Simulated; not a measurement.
# Be3N2 (P6_3/mmc): V_Be (site 1), q = −2, part 2 of 2

Wanted: the geometry of V_Be (site 1) at charge −2 in Be3N2 (P6_3/mmc), and the states that it brings. We take a cell of 120 host atoms with 1 Be taken out.

Plane-wave PAW DFT, PBEsol; relaxation and single points of a defect supercell at fixed charge in a uniform background.

So far: Starting point; Relaxing the atoms, PBEsol.

**3. Single point on the relaxed structure**

Level of this step: plane-wave PAW DFT, PBEsol; single point of a charged defect supercell on the structure relaxed with PBEsol.

The relaxed structure is kept and the sampling changed to a 2×2×2 shifted mesh. This run also reports how far each state near the gap is spread.

The sampling is now a 2×2×2 shifted mesh.

qm2.point/input.yaml reads:

```yaml
crystal:
  checkpoint: "../qm2.relax.run"
  host: checkpoint
total_charge: -2
basis:
  ecutwfc: 420
  xc_grid: 2
hamiltonian:
  xc: pbesol
kpoints:
  mp_grid: { grid: [2, 2, 2], shift: [0.5, 0.5, 0.5] }
scf:
  occupations: { method: fermi_dirac, width: 0.01 }
  max_iter: 60
output:
  forces: true
  eigenvalues: true
  charged_corrections:
    epsilon: [4.54, 4.54, 5.47]
    static_epsilon: [11.71, 11.71, 32.82]
    defect_position: [0.5, 0.666667, 0.578247]
  eigenstates: { localisation: true }
  populations: true
checkpoint:
  read: "../qm2.relax.run"
  write: "../qm2.point.run"
  compress: false
  write_wavefunctions: false
  write_every: 100000
```

Started as:

```bash
$ dft run input.yaml --threads 4 --pin off --max-ram 7536MiB --backend cpu --events-out ev --progress --plain --runs-dir out
```

Numbers of over 12 decimals in the logs are rounded to 6 here.

The program printed:

```text
[...]
crystal.checkpoint: the structure is that of <dir>, a `relax` run, at its step 5: its result, under pbesol at a charge of -2 e; 119 atoms read, 0 with a starting moment; crystal.structure_sha256 for this input is
[...]
Crystal: 119 atoms, lattice volume = 812.349 Å³
Basis set: ecut = 420 eV, 15933 PW (Γ), exchange–correlation on 144×144×144 points (8 copies of the dense FFT grid, shifted against one another)
Bands: 311, of which v1, the nominal top of the filled ones, is band 192 counted from 1 (191 counted from 0)
Symmetry: 1 space group operations
[...]
k-points: 4 of 8 (time reversal used)
[...]
Stability of the state it starts from, as read at its close in the unpolarized treatment: not read negative (Ritz values of 1 − χ₀K, real part plus size of imaginary part, from 1.2 to 1.5, by its mixing steps under no symmetry)
[...]
iter 1 solved again at ethr=1.42e-7 eV; its pass at ethr=3.10e-3 eV (dr2=5.46e-4 eV) is discarded
[...]
SCF iter   6: F=-24695.943071 eV  HF=-24695.943071 eV  |F-HF|=4.58e-10  |Δ(HF+E_count)|=   1.65e-9  Δρ=2.62e-7  dr2=6.31e-10  ethr=1.94e-12  ⟨swp⟩=17.0  Hψ=7109  notcnv=0
SCF 1 converged in 6 iterations: F = -24695.943071 eV  dr2 = 6.31e-10
[...]
SCF converged after 6 iterations
Free energy (F): -24695.943071 eV
[...]
Internal energy: -24695.943071 eV  (E = F + TS)
E sigma→0 (E₀):  -24695.943071 eV
Fermi energy:    9.761287 eV
[...]
--- Forces (eV/Å), atoms counted from 1 ---
  atom   1  Be    -0.00169969    -0.00363157     0.00208839
  atom   2  Be     0.00156279    -0.00366561     0.00235374
  [... 39 atoms left out ...]
  atom  42  Be    -0.00033377    -0.00673019    -0.00047719
  [... 5 atoms left out ...]
  atom  48  Be     0.00315184     0.00089812    -0.00160628
  [... 5 atoms left out ...]
  atom  54  N      0.00775838     0.00439642     0.00002920
  [... 44 atoms left out ...]
  atom  99  Be     0.00131095    -0.00668994     0.00644028
  atom 100  Be    -0.00286268    -0.00747655     0.00749078
  [... 4 atoms left out ...]
  atom 105  Be     0.00048614    -0.00141781    -0.00184602
  atom 106  Be    -0.00031021    -0.00122191    -0.00057004
  [... 4 atoms left out ...]
  atom 111  N     -0.00883040     0.00504324    -0.00207015
  atom 112  N      0.00009231     0.00310911    -0.01427742
  [... 4 atoms left out ...]
  atom 117  N     -0.00030631     0.00437081     0.01030349
  [... 2 atoms left out ...]
  max |Σ_I F_I| component: 2.51e-5 eV/Å
[...]
F Makov-Payne    = n/a  (the rows are of the electrons' constant alone; dft place-levels tells what screens the charge)
[...]
--- Band table (eV) ---
[...]
[... further k-points left out ...]
--- Löwdin populations: 119 sites ---
  site symbol       q [e]
     0     Be      0.5239
     1     Be      0.5239
  [... 39 atoms left out ...]
    41     Be      0.5222
  [... 5 atoms left out ...]
    47     Be      0.5174
  [... 5 atoms left out ...]
    53      N      6.8099
  [... 44 atoms left out ...]
    98     Be      0.5223
    99     Be      0.5222
  [... 4 atoms left out ...]
   104     Be      0.5178
   105     Be      0.5174
  [... 4 atoms left out ...]
   110      N      6.8097
   111      N      6.8096
  [... 4 atoms left out ...]
   116      N      6.9134
  [... 2 atoms left out ...]
  spilling = 0.049005 (of n_electrons = 384.000000)
```

The job ended after 2.3 min (4 threads of Arm Neoverse V1, shared host; peak memory 4.6 GiB).

Under PBEsol at a 2×2×2 shifted mesh the largest force component on this structure is 0.02 eV/Å.

From eigenstates.tsv, first k-point; energies on the run's zero. The participation number counts the atoms that a state is spread over, of 119; bands count from 0.

| spin | band | energy (eV) | occupation | participation | largest share on | share |
| --- | --- | --- | --- | --- | --- | --- |
| both | 186 | 7.253 | 2.00 | 55.0 | N117 | 0.05 |
| both | 187 | 7.279 | 2.00 | 59.4 | N114 | 0.03 |
| both | 188 | 7.368 | 2.00 | 42.1 | N117 | 0.10 |
| both | 189 | 7.511 | 2.00 | 14.2 | N117 | 0.23 |
| both | 190 | 7.556 | 2.00 | 15.8 | N117 | 0.22 |
| both | 191 | 7.707 | 2.00 | 27.3 | N117 | 0.15 |
| both | 192 | 12.140 | 0.00 | 91.2 | Be107 | 0.02 |
| both | 193 | 12.222 | 0.00 | 80.8 | Be46 | 0.03 |
| both | 194 | 12.250 | 0.00 | 75.6 | Be13 | 0.03 |
| both | 195 | 12.769 | 0.00 | 87.1 | Be17 | 0.03 |
| both | 196 | 12.805 | 0.00 | 81.0 | Be15 | 0.03 |

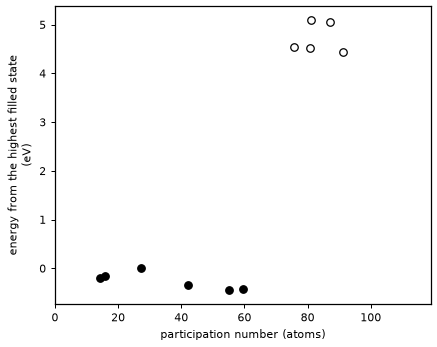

States next to the filling edge at the first k-point: energy against spread. Filled marks are occupied, open marks empty.

Under PBEsol at the first k-point of a 2×2×2 shifted mesh, the highest filled state is spread over 27 of 119 atoms, and the lowest empty one, 4.43 eV above it, is spread over 91 of 119 atoms.

Valence electrons by atom (Löwdin), nearest atoms first, with the excess over far atoms of the same element, which can also hold differences between inequivalent host sites (the log counts sites from 0):

| atom | distance from the centre (Å) | electrons | excess |
| --- | --- | --- | --- |
| N117 | 1.77 | 6.913 | 0.078 |
| N54 | 1.91 | 6.810 | -0.026 |
| N112 | 1.92 | 6.810 | -0.026 |
| N111 | 1.93 | 6.810 | -0.026 |
| Be99 | 2.05 | 0.522 | 0.000 |
| Be42 | 2.05 | 0.522 | 0.000 |
| Be100 | 2.06 | 0.522 | 0.000 |
| Be48 | 2.10 | 0.517 | -0.005 |

From the caveats of place-levels on the PBEsol run of this state at a 2×2×2 shifted mesh, each cut to its opening words:

- charge −2: it parts from the run at its places by a charge that spreads by about 3 Å along one vector (1.5 Å or more is wide), by its potential at epsilon [4.54, 4.54, [...]

**4. Results**

```yaml
charge: −2
total_moment: none, the run has no spin polarisation
energy_gained_in_the_first_finished_relaxation_of_this_state_as_set_up: 4.60 eV, from the randomly displaced start
largest_displacement_from_the_ideal_sites: 0.25 Å
atoms_nearest_to_the_centre: N 1.77, N 1.91, N 1.92, N 1.93, Be 2.05, Be 2.05, Be 2.06, Be 2.10, Be 2.11 Å
highest_filled_state_at_the_first_k_point: spread over 27 of 119 atoms
lowest_empty_state_at_the_first_k_point: 4.43 eV above it, spread over 91 of 119 atoms
```

**Reading.** At charge −2 the cell relaxes by 4.60 eV from its start (a figure that depends in part on that start) in its first finished relaxation; after the last one (PBEsol) atoms stand up to 0.25 Å from the ideal sites; at the first k-point the highest filled state is spread over 27 of 119 atoms and the lowest empty one lies 4.43 eV above it. place-levels (PBEsol) holds charge −2 at 0 μB, and puts (−1/−2) at 0.24 eV above the valence top, with a gap of 3.25 eV. The energy fell by 4.604 eV from the randomly displaced start; against the sites as typed, Be48 ends farthest off, by 0.25 Å, once the mean shift is taken out. Against a neutral run at the same places, place-levels reads the difference in charge as wide (2.98 Å where it is widest against the cell, wide from 1.47 Å); the carrier so read can be that of either run. Limits: PBEsol makes the gap too small and tends to spread out bound carriers.

[Logs are printed without paths, hosts, clocks, repeated set-up lines and the standing remarks that a program may print on its own settings, such as how far it seeks lower states.]

[Hosts, paths, dates, database ids (printed as entryN), source tags and the programs' standing remarks are cut or masked in the printed files.]

[A defect's name tells the site on which it was built; relaxed atoms can leave that site.]

[For some hosts the program warned that the k-mesh of the response run may be too coarse for force constants and the static dielectric constant; such warnings are not shown here.]
